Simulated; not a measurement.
# CuO+ (triplet): the correlation ladder, def2-SVP, part 2 of 2

Gaussian basis; def2-SVP, core rule «outside noble gas», up to 10 orbitals frozen. The steps go on from the part before.

## 6. CCSDT(Q) on ROHF

Contents of in.yaml:

```yaml
crystal:
  periodic: [false, false, false]
  atoms:
    - {symbol: Cu, position_ang: [0.000000, 0.000000, 0.000000]}
    - {symbol: O, position_ang: [0.000000, 0.000000, 1.758200]}
basis:
  gaussian: {orbitals: def2-SVP}
total_charge: 1
magnetization: {spin_polarized: false, initial_magnetization: 2}
correlation: {method: ccsdt_q, electrons: outside_noble_gas}
```

The run is started by

```console
$ dft run in.yaml --threads 1 --pin off --events-out ev --progress --plain --max-ram 2393MiB
```

Standard output:

```text
Functional definition: HF
  name "HF"
  cite "Fock, Z. Phys. 61, 126 (1930) doi:10.1007/BF01340294"
  parent pbe
  exchange = exact_x
  correlation = 0
792 factors; integrals over basis functions are off by at most 1.5e-7 eV
mean field evaluation 1: about -46606.3913 eV, gradient 8.4e1 eV
mean field evaluation 2: about -46606.5067 eV, gradient 8.3e1 eV
mean field evaluation 4: about -46614.6747 eV, gradient 3.6e1 eV
mean field evaluation 8: about -46617.4403 eV, gradient 1.6e0 eV
mean field evaluation 16: about -46617.4926 eV, gradient 1.1e-5 eV
mean field evaluation 32: about -46617.2364 eV, gradient 6.8e0 eV
mean field evaluation 64: about -46598.3248 eV, gradient 6.7e1 eV
mean field evaluation 96: about -46614.6988 eV, gradient 1.4e0 eV
mean field evaluation 128: about -46617.1562 eV, gradient 3.7e0 eV
mean field evaluation 160: about -46616.9745 eV, gradient 6.5e-1 eV
mean field evaluation 192: about -46609.1013 eV, gradient 3.4e1 eV
mean field evaluation 224: about -46611.6253 eV, gradient 2.8e0 eV
mean field evaluation 256: about -46617.4926 eV, gradient 1.9e-6 eV
mean field evaluation 288: about -46606.6546 eV, gradient 5.3e1 eV
mean field evaluation 320: about -46611.5655 eV, gradient 1.1e-1 eV
mean field evaluation 352: about -46611.3573 eV, gradient 1.5e0 eV
mean field evaluation 384: about -46612.0971 eV, gradient 1.3e0 eV
mean field evaluation 416: about -46610.1492 eV, gradient 4.5e1 eV
mean field evaluation 448: about -46615.6841 eV, gradient 4.2e-2 eV
mean field evaluation 480: about -46615.6743 eV, gradient 1.8e-4 eV
mean field evaluation 512: about -46616.0996 eV, gradient 3.2e0 eV
mean field evaluation 544: about -46616.3828 eV, gradient 4.9e0 eV
mean field evaluation 576: about -46616.4942 eV, gradient 6.2e-2 eV
mean field evaluation 608: about -46614.5252 eV, gradient 6.7e-4 eV
mean field evaluation 640: about -46614.3375 eV, gradient 2.3e-3 eV
mean field evaluation 672: about -46614.8714 eV, gradient 1.7e-1 eV
mean field evaluation 704: about -46611.5640 eV, gradient 9.5e-4 eV
mean field evaluation 736: about -46611.5679 eV, gradient 1.1e-1 eV
mean field evaluation 768: about -46611.3781 eV, gradient 1.2e-3 eV
mean field evaluation 800: about -46611.7593 eV, gradient 4.3e-3 eV
mean field evaluation 832: about -46609.3311 eV, gradient 1.9e-2 eV
mean field evaluation 864: about -46617.4926 eV, gradient 8.0e-2 eV
mean field evaluation 896: about -46613.7448 eV, gradient 2.3e1 eV
mean field evaluation 928: about -46616.4944 eV, gradient 1.1e-2 eV
mean field evaluation 960: about -46612.1309 eV, gradient 4.2e-1 eV
mean field evaluation 992: about -46611.2861 eV, gradient 5.5e0 eV
mean field evaluation 1024: about -46616.4781 eV, gradient 1.1e1 eV
mean field evaluation 1056: about -46617.4923 eV, gradient 2.9e-1 eV
mean field evaluation 1088: about -46609.3002 eV, gradient 1.3e0 eV
mean field evaluation 1120: about -46611.5775 eV, gradient 6.0e-1 eV
mean field evaluation 1152: about -46609.4513 eV, gradient 3.4e-3 eV
mean field evaluation 1184: about -46612.1197 eV, gradient 2.2e-1 eV
mean field evaluation 1216: about -46609.1511 eV, gradient 1.2e-1 eV
mean field -46617.49260000 eV, -1713.1612545787 hartree, gradient 1.9e-6 eV, S^2 2.000000; 19 other end points of the search recorded, 0 dependent functions left out
mean field evaluation 1248: about -46617.6830 eV, gradient 1.7e-4 eV
mean field evaluation 1280: about -46617.6749 eV, gradient 2.0e-1 eV
mean field evaluation 1312: about -46615.6947 eV, gradient 3.7e0 eV
mean field evaluation 1344: about -46614.8518 eV, gradient 1.0e0 eV
mean field evaluation 1376: about -46615.8370 eV, gradient 9.5e-2 eV
determinant -46617.49260000 eV, -1713.1612545787 hartree, with singles and doubles -46628.06543632 eV, -1713.5497991467 hartree
determinant -46616.92908734 eV, -1713.1405458701 hartree, with singles and doubles -46627.53880553 eV, -1713.5304458222 hartree
determinant -46616.49443316 eV, -1713.1245726238 hartree, with singles and doubles -46627.33707204 eV, -1713.5230322532 hartree
determinant -46616.14989975 eV, -1713.1119112544 hartree, with singles and doubles -46627.30490729 eV, -1713.5218502204 hartree
determinant -46615.68417384 eV, -1713.0947961430 hartree, with singles and doubles -46625.16291711 eV, -1713.4431335333 hartree
determinant -46615.67432053 eV, -1713.0944340406 hartree, with singles and doubles -46625.23866342 eV, -1713.4459171589 hartree
determinant -46614.87154149 eV, -1713.0649324549 hartree, with singles and doubles -46628.18716871 eV, -1713.5542727298 hartree
determinant -46614.52519823 eV, -1713.0522045749 hartree, with singles and doubles -46623.86362509 eV, -1713.3953854321 hartree
determinant -46614.33751671 eV, -1713.0453074063 hartree, with singles and doubles -46623.76721281 eV, -1713.3918423464 hartree
determinant -46612.13432342 eV, -1712.9643415462 hartree, with singles and doubles -46621.40104680 eV, -1713.3048873494 hartree
determinant -46617.49260000 eV, -1713.1612545787 hartree, with singles and doubles -46628.08763574 eV, -1713.5506149605 hartree
determinant -46614.87154149 eV, -1713.0649324549 hartree, with singles and doubles -46627.32244658 eV, -1713.5224947777 hartree
mean field evaluation 1408: about -46617.4925 eV, gradient 8.6e-2 eV
10 core orbitals not correlated: weight in the atoms' cores, before any rotation towards them, 1.000 or more for the frozen orbitals, at most 0.000 for the correlated occupied ones
reference -46617.49260000 eV, -1713.1612545787 hartree; 9, 7 occupied and 26, 28 virtual orbitals, 792 factors
second order -10.77770077 eV of doubles, -0.12349306 eV of singles
cycle   1  -9.84348449 eV  change     1.1e0 eV  update   1.6e-1
cycle   2  -10.58346968 eV  change   -7.4e-1 eV  update   1.3e-1
cycle   3  -10.76689123 eV  change   -1.8e-1 eV  update   4.8e-2
cycle   4  -10.96093028 eV  change   -1.9e-1 eV  update   3.8e-2
cycle   5  -10.95498596 eV  change    5.9e-3 eV  update   3.2e-2
cycle   6  -10.98279716 eV  change   -2.8e-2 eV  update   1.8e-2
cycle   7  -11.03146844 eV  change   -4.9e-2 eV  update   9.6e-3
cycle   8  -11.04517325 eV  change   -1.4e-2 eV  update   5.9e-3
cycle   9  -11.05333188 eV  change   -8.2e-3 eV  update   3.9e-3
cycle  10  -11.05540684 eV  change   -2.1e-3 eV  update   2.3e-3
cycle  11  -11.05570571 eV  change   -3.0e-4 eV  update   1.4e-3
cycle  12  -11.05622654 eV  change   -5.2e-4 eV  update   9.1e-4
cycle  13  -11.05577076 eV  change    4.6e-4 eV  update   4.2e-4
cycle  14  -11.05616692 eV  change   -4.0e-4 eV  update   2.6e-4
cycle  15  -11.05593408 eV  change    2.3e-4 eV  update   2.1e-4
cycle  16  -11.05590983 eV  change    2.4e-5 eV  update   1.4e-4
cycle  17  -11.05600400 eV  change   -9.4e-5 eV  update   1.1e-4
cycle  18  -11.05602712 eV  change   -2.3e-5 eV  update   7.5e-5
cycle  19  -11.05609132 eV  change   -6.4e-5 eV  update   4.8e-5
cycle  20  -11.05613192 eV  change   -4.1e-5 eV  update   3.5e-5
cycle  21  -11.05609357 eV  change    3.8e-5 eV  update   2.4e-5
cycle  22  -11.05608951 eV  change    4.1e-6 eV  update   1.9e-5
cycle  23  -11.05605987 eV  change    3.0e-5 eV  update   1.2e-5
cycle  24  -11.05605947 eV  change    3.9e-7 eV  update   6.5e-6
cycle  25  -11.05605174 eV  change    7.7e-6 eV  update   5.3e-6
cycle  26  -11.05605362 eV  change   -1.9e-6 eV  update   2.5e-6
cycle  27  -11.05605537 eV  change   -1.8e-6 eV  update   1.9e-6
cycle  28  -11.05605730 eV  change   -1.9e-6 eV  update   1.3e-6
cycle  29  -11.05605875 eV  change   -1.4e-6 eV  update   9.5e-7
perturbative correction 0.13416943 eV, 0.0049306356 hartree
Total energy: -46628.41448932 eV, -1713.5626266081 hartree
```

Run time: 57 s. Hardware: 1 thread of Arm Neoverse V1, shared host; peak memory 0.51 GiB.

From the report: correlation -10.9219 eV; T1 0.058; largest double amplitude 0.08.

## 7. CCSDT(Q) on UHF

Edit in.yaml of step 6 so:

```diff
@@ -8,3 +8,3 @@
 total_charge: 1
-magnetization: {spin_polarized: false, initial_magnetization: 2}
+magnetization: {spin_polarized: true, initial_magnetization: 2}
 correlation: {method: ccsdt_q, electrons: outside_noble_gas}
```

The command is unchanged.

Standard output:

```text
Functional definition: HF
  name "HF"
  cite "Fock, Z. Phys. 61, 126 (1930) doi:10.1007/BF01340294"
  parent pbe
  exchange = exact_x
  correlation = 0
792 factors; integrals over basis functions are off by at most 1.5e-7 eV
mean field evaluation 1: about -46606.7298 eV, gradient 5.9e1 eV
mean field evaluation 2: about -46606.8500 eV, gradient 5.9e1 eV
mean field evaluation 4: about -46617.5008 eV, gradient 3.2e0 eV
mean field evaluation 8: about -46617.6816 eV, gradient 2.9e-1 eV
mean field evaluation 16: about -46617.6830 eV, gradient 2.6e-6 eV
mean field evaluation 32: about -46616.6661 eV, gradient 4.8e-1 eV
mean field evaluation 64: about -46607.2390 eV, gradient 4.0e1 eV
mean field evaluation 96: about -46617.3703 eV, gradient 2.4e0 eV
mean field evaluation 128: about -46617.2296 eV, gradient 6.4e0 eV
mean field evaluation 160: about -46612.4402 eV, gradient 2.3e1 eV
mean field evaluation 192: about -46615.8174 eV, gradient 1.2e0 eV
mean field evaluation 224: about -46616.6941 eV, gradient 3.1e-1 eV
mean field evaluation 256: about -46616.6061 eV, gradient 2.5e-2 eV
mean field evaluation 288: about -46614.2766 eV, gradient 1.8e1 eV
mean field evaluation 320: about -46611.8057 eV, gradient 3.3e1 eV
mean field evaluation 352: about -46615.0127 eV, gradient 4.8e-2 eV
mean field evaluation 384: about -46614.8912 eV, gradient 6.7e-2 eV
mean field evaluation 416: about -46614.8071 eV, gradient 4.1e-3 eV
mean field evaluation 448: about -46614.2317 eV, gradient 7.4e-1 eV
mean field evaluation 480: about -46614.7215 eV, gradient 1.8e1 eV
mean field evaluation 512: about -46615.8574 eV, gradient 2.9e-4 eV
mean field evaluation 544: about -46615.8560 eV, gradient 1.8e-1 eV
mean field evaluation 576: about -46615.8598 eV, gradient 2.8e-3 eV
mean field evaluation 608: about -46616.4059 eV, gradient 1.8e-2 eV
mean field evaluation 640: about -46614.0539 eV, gradient 6.0e-2 eV
mean field evaluation 672: about -46614.0539 eV, gradient 6.0e-2 eV
mean field evaluation 704: about -46613.9573 eV, gradient 6.7e-2 eV
mean field evaluation 736: about -46603.3735 eV, gradient 4.0e1 eV
mean field evaluation 768: about -46615.8588 eV, gradient 3.0e-1 eV
mean field evaluation 800: about -46615.8574 eV, gradient 3.4e-3 eV
mean field evaluation 832: about -46612.5180 eV, gradient 4.9e-1 eV
mean field evaluation 864: about -46616.6907 eV, gradient 7.2e-1 eV
mean field evaluation 896: about -46617.1185 eV, gradient 1.7e-4 eV
mean field evaluation 928: about -46609.2787 eV, gradient 3.2e1 eV
mean field evaluation 960: about -46614.3727 eV, gradient 1.8e1 eV
mean field evaluation 992: about -46615.8574 eV, gradient 3.8e-3 eV
mean field evaluation 1024: about -46616.0685 eV, gradient 1.4e0 eV
mean field evaluation 1056: about -46615.5012 eV, gradient 1.9e0 eV
mean field evaluation 1088: about -46613.9866 eV, gradient 4.6e0 eV
mean field evaluation 1120: about -46614.2590 eV, gradient 1.1e-3 eV
mean field evaluation 1152: about -46615.2804 eV, gradient 1.7e0 eV
mean field evaluation 1184: about -46615.3679 eV, gradient 2.4e0 eV
mean field evaluation 1216: about -46615.3845 eV, gradient 2.5e0 eV
mean field evaluation 1248: about -46613.4634 eV, gradient 5.3e-2 eV
mean field evaluation 1280: about -46612.3367 eV, gradient 1.3e1 eV
mean field evaluation 1312: about -46613.2287 eV, gradient 3.7e-2 eV
mean field evaluation 1344: about -46617.0993 eV, gradient 5.9e-1 eV
mean field evaluation 1376: about -46614.5529 eV, gradient 1.2e0 eV
mean field evaluation 1408: about -46616.2494 eV, gradient 6.0e-1 eV
mean field -46617.68300626 eV, -1713.1682518796 hartree, gradient 2.6e-6 eV, S^2 2.013454; 28 other end points of the search recorded, 0 dependent functions left out
determinant -46617.68300626 eV, -1713.1682518796 hartree, with singles and doubles -46628.06700944 eV, -1713.5498569580 hartree
determinant -46617.11848798 eV, -1713.1475062155 hartree, with singles and doubles -46627.53584973 eV, -1713.5303371985 hartree
determinant -46616.69559966 eV, -1713.1319653565 hartree, with singles and doubles -46627.37060716 eV, -1713.5242646461 hartree
determinant -46616.60615039 eV, -1713.1286781562 hartree, with singles and doubles -46627.52585596 eV, -1713.5299699344 hartree
determinant -46616.40595296 eV, -1713.1213210364 hartree, with singles and doubles -46627.60177753 eV, -1713.5327600006 hartree
determinant -46615.86056387 eV, -1713.1012783570 hartree, with singles and doubles -46625.28879651 eV, -1713.4477595159 hartree
determinant -46615.85975560 eV, -1713.1012486537 hartree, with singles and doubles -46625.28850072 eV, -1713.4477486457 hartree
determinant -46615.85743017 eV, -1713.1011631958 hartree, with singles and doubles -46625.21472418 eV, -1713.4450374080 hartree
determinant -46615.01300170 eV, -1713.0701310219 hartree, with singles and doubles -46623.26183883 eV, -1713.3732701952 hartree
determinant -46614.89044463 eV, -1713.0656271327 hartree, with singles and doubles -46623.13472295 eV, -1713.3685987727 hartree
determinant -46614.80705136 eV, -1713.0625624863 hartree, with singles and doubles -46622.99167109 eV, -1713.3633417138 hartree
determinant -46614.67476066 eV, -1713.0577008930 hartree, with singles and doubles -46623.91583585 eV, -1713.3973041423 hartree
determinant -46614.48784457 eV, -1713.0508318531 hartree, with singles and doubles -46623.81908113 eV, -1713.3937484717 hartree
determinant -46614.34798329 eV, -1713.0456920460 hartree, with singles and doubles -46622.64431657 eV, -1713.3505766708 hartree
determinant -46614.25898988 eV, -1713.0424215984 hartree, with singles and doubles -46622.45271527 eV, -1713.3435354528 hartree
determinant -46614.25789239 eV, -1713.0423812665 hartree, with singles and doubles -46622.46551239 eV, -1713.3440057381 hartree
determinant -46614.24725034 eV, -1713.0419901784 hartree, with singles and doubles -46622.47992447 eV, -1713.3445353724 hartree
determinant -46617.68300626 eV, -1713.1682518796 hartree, with singles and doubles -46628.08456509 eV, -1713.5505021163 hartree
determinant -46617.11848798 eV, -1713.1475062155 hartree, with singles and doubles -46627.56797282 eV, -1713.5315177005 hartree
determinant -46616.60615039 eV, -1713.1286781562 hartree, with singles and doubles -46627.55995148 eV, -1713.5312229218 hartree
determinant -46616.40595296 eV, -1713.1213210364 hartree, with singles and doubles -46627.87995487 eV, -1713.5429828292 hartree
10 core orbitals not correlated: weight in the atoms' cores, before any rotation towards them, 1.000 or more for the frozen orbitals, at most 0.000 for the correlated occupied ones
reference -46617.68300626 eV, -1713.1682518796 hartree; 9, 7 occupied and 26, 28 virtual orbitals, 792 factors
second order -10.75710445 eV of doubles, -0.00000000 eV of singles
cycle   1  -9.66824756 eV  change     1.1e0 eV  update   1.6e-1
cycle   2  -10.40899958 eV  change   -7.4e-1 eV  update   1.3e-1
cycle   3  -10.59092188 eV  change   -1.8e-1 eV  update   4.5e-2
cycle   4  -10.77407765 eV  change   -1.8e-1 eV  update   3.6e-2
cycle   5  -10.77327813 eV  change    8.0e-4 eV  update   3.1e-2
cycle   6  -10.80133705 eV  change   -2.8e-2 eV  update   1.7e-2
cycle   7  -10.84331140 eV  change   -4.2e-2 eV  update   8.9e-3
cycle   8  -10.85535220 eV  change   -1.2e-2 eV  update   5.6e-3
cycle   9  -10.86230142 eV  change   -6.9e-3 eV  update   3.7e-3
cycle  10  -10.86470895 eV  change   -2.4e-3 eV  update   2.1e-3
cycle  11  -10.86504129 eV  change   -3.3e-4 eV  update   1.3e-3
cycle  12  -10.86543739 eV  change   -4.0e-4 eV  update   8.6e-4
cycle  13  -10.86517260 eV  change    2.6e-4 eV  update   3.8e-4
cycle  14  -10.86537567 eV  change   -2.0e-4 eV  update   2.5e-4
cycle  15  -10.86525955 eV  change    1.2e-4 eV  update   2.0e-4
cycle  16  -10.86516995 eV  change    9.0e-5 eV  update   1.5e-4
cycle  17  -10.86527874 eV  change   -1.1e-4 eV  update   1.0e-4
cycle  18  -10.86530806 eV  change   -2.9e-5 eV  update   7.3e-5
cycle  19  -10.86536577 eV  change   -5.8e-5 eV  update   4.2e-5
cycle  20  -10.86540482 eV  change   -3.9e-5 eV  update   3.3e-5
cycle  21  -10.86535156 eV  change    5.3e-5 eV  update   2.0e-5
cycle  22  -10.86536114 eV  change   -9.6e-6 eV  update   1.6e-5
cycle  23  -10.86533723 eV  change    2.4e-5 eV  update   1.1e-5
cycle  24  -10.86532908 eV  change    8.1e-6 eV  update   6.7e-6
cycle  25  -10.86533253 eV  change   -3.4e-6 eV  update   4.4e-6
cycle  26  -10.86533405 eV  change   -1.5e-6 eV  update   2.6e-6
cycle  27  -10.86533689 eV  change   -2.8e-6 eV  update   1.5e-6
cycle  28  -10.86533655 eV  change    3.4e-7 eV  update   1.0e-6
perturbative correction 0.04720331 eV, 0.0017346896 hartree
Total energy: -46628.50113950 eV, -1713.5658109434 hartree
```

It took 61 s on 1 thread of Arm Neoverse V1, shared host; peak memory 0.4 GiB.

From the report: ⟨S²⟩ of the determinant 2.013 (pure triplet: 2.00); correlation -10.8181 eV; T1 0.052; largest double amplitude 0.08.

## 8. The ladder

No level here is safe as a reference; RCCSDT(Q) serves as a yardstick only. Rows without a time are mean-field rows or come out of runs for another level: lower rungs of the coupled-cluster runs, or the Hartree-Fock search.

Differences are taken before rounding.

```tsv
method	energy from the lowest ROHF (kcal/mol)	from RCCSDT(Q) (kcal/mol)	time
ROHF	0.00	+251.87	
UHF	-4.39	+247.48	
RMP2	-251.39	+0.49	
UMP2	-252.45	-0.58	
CISD	-226.08	+25.79	17 s
RCCSD	-244.33	+7.55	
UCCSD	-244.26	+7.62	
RCCSD(T)	-253.70	-1.83	15 s
UCCSD(T)	-253.73	-1.85	22 s
RCCSDT	-254.97	-3.09	
UCCSDT	-254.96	-3.09	
RCCSDT(Q)	-251.87	0	57 s
UCCSDT(Q)	-253.87	-2.00	61 s
```

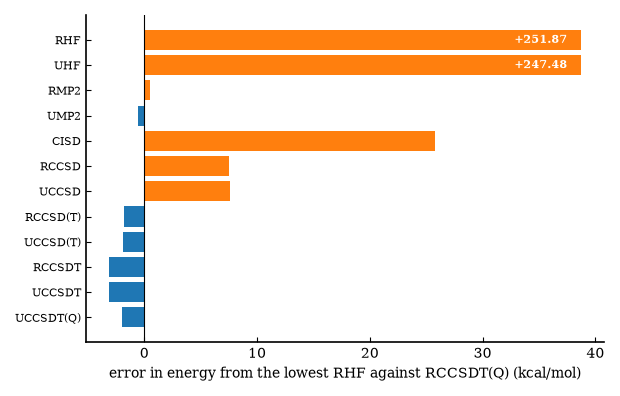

Error of each method against RCCSDT(Q). Bars with a number in them are cut short.

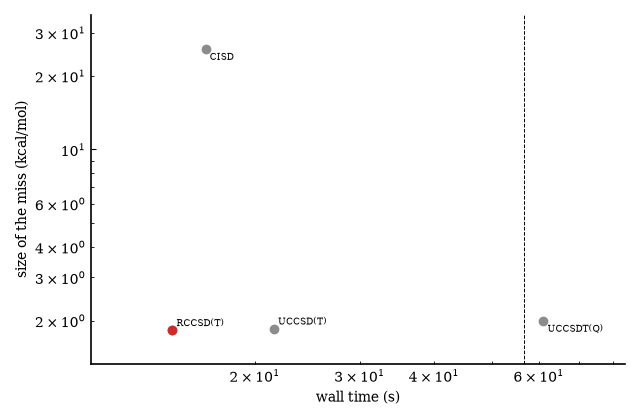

Accuracy for the time spent; red marks the levels that beat every quicker one drawn (of those quicker than the yardstick), and the dashed line is the time of RCCSDT(Q). Times are from a shared host.

## 9. Outcome

This closing draws on all 2 parts.

| quantity | value |
| --- | --- |
| RCCSDT(Q) from the ROHF energy | -10.9222 eV |
| RMP2 from RCCSDT(Q) | +0.49 kcal/mol |
| UMP2 from RCCSDT(Q) | -0.58 kcal/mol |
| RCCSD from RCCSDT(Q) | +7.55 kcal/mol |
| RCCSD(T) from RCCSDT(Q) | -1.83 kcal/mol |
| UCCSD(T) from RCCSDT(Q) | -1.85 kcal/mol |
| UCCSDT(Q) from RCCSDT(Q) | -2.00 kcal/mol |
| T1 diagnostic | 0.054 |

What this shows: RCCSD(T) lands -1.83 kcal/mol from the yardstick (0.7 % of the correlation energy). Warnings: large T1 diagnostic.

With open shells the CI space here admits some higher excitations, so it is larger than plain CISD.
